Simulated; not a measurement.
# KI: thermopower of holes and electrons

KI (space group Pm3̄m, No. 221), with a = 4.121 Å. The bands were computed in the unnamed code with LDA on 16 × 16 × 16 k-points. Transport follows from them with one relaxation time τ for all states and with bands that stay as they are when carriers are added.

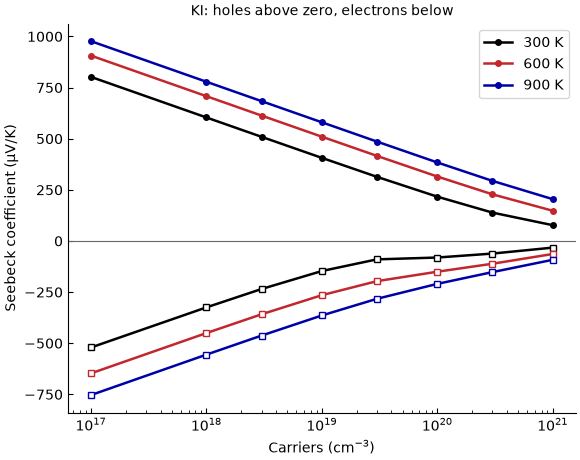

With 10²⁰ carriers per cm³ at 300 K, holes give 217 µV/K and electrons −81 µV/K. The larger value goes with the band edge that holds more states: the density-of-states masses at 300 K are 2.3 m_e for holes and 0.27 m_e for electrons, all valleys counted. From 10²⁰ to 10²¹ cm⁻³ |S| of electrons falls by only 48 µV/K; at the heavier doping the Fermi level lies 0.49 eV inside the band. At every doping shown |S| is larger at 900 K than at 300 K. The bands have no spin–orbit coupling, which in a crystal with I shifts and splits the band edges somewhat. KI normally takes another structure (Fm3̄m).

Wall times in the study that this comes from, which may hold more runs than are used here (unnamed code, LDA, KI, 2 atoms, cutoff 979.6 eV), all on 4 threads of Arm Neoverse V1, shared host:

| run | k-mesh | dense mesh | wall time |
| --- | --- | --- | --- |
| SCF | 4×4×4 | – | 0.93 s |
| SCF | 6×6×6 | – | 1.9 s |
| SCF, dense-mesh levels and bands, from a saved state | 6×6×6 | 16×16×16 | 9.2 s |
| SCF and states at listed k-points, from a saved state | 6×6×6 | – | 8.2 s |
